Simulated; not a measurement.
# Atoms in KMnF₃

KMnF₃ in the cubic space group Pm3̄m, a = 4.138 Å. This is the relaxed structure, by PBEsol with D3(BJ) dispersion.

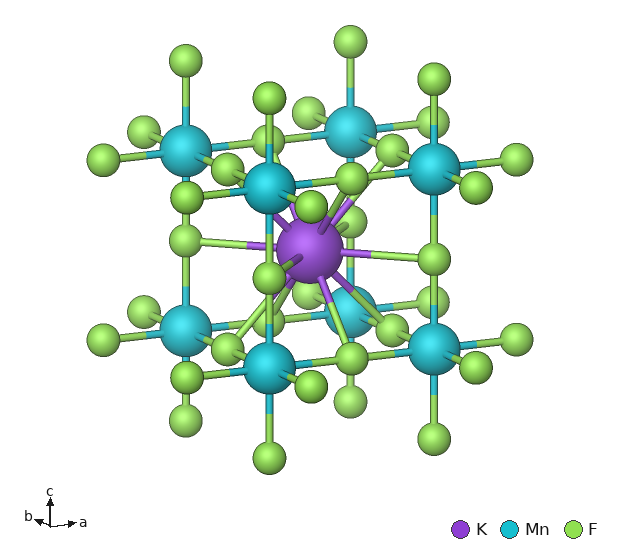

Atoms beyond the cell are drawn where they complete the neighbours of those inside.

## Questions

1. How many F atoms surround each K, and how are they arranged?
2. How many F atoms surround each Mn, and how are they arranged?

## Answers

1. Twelve F, at the corners of a regular cuboctahedron, 2.93 Å away.
2. Six F, at the corners of a regular octahedron, 2.07 Å away.

The run (cell relaxation, PBEsol+D3(BJ), spin-polarised, KMnF3, 10 atoms, k-mesh 6×6×6, cutoff 420 eV) took 17 s on 4 threads of Intel Xeon Platinum 8559C (Emerald Rapids), shared host.
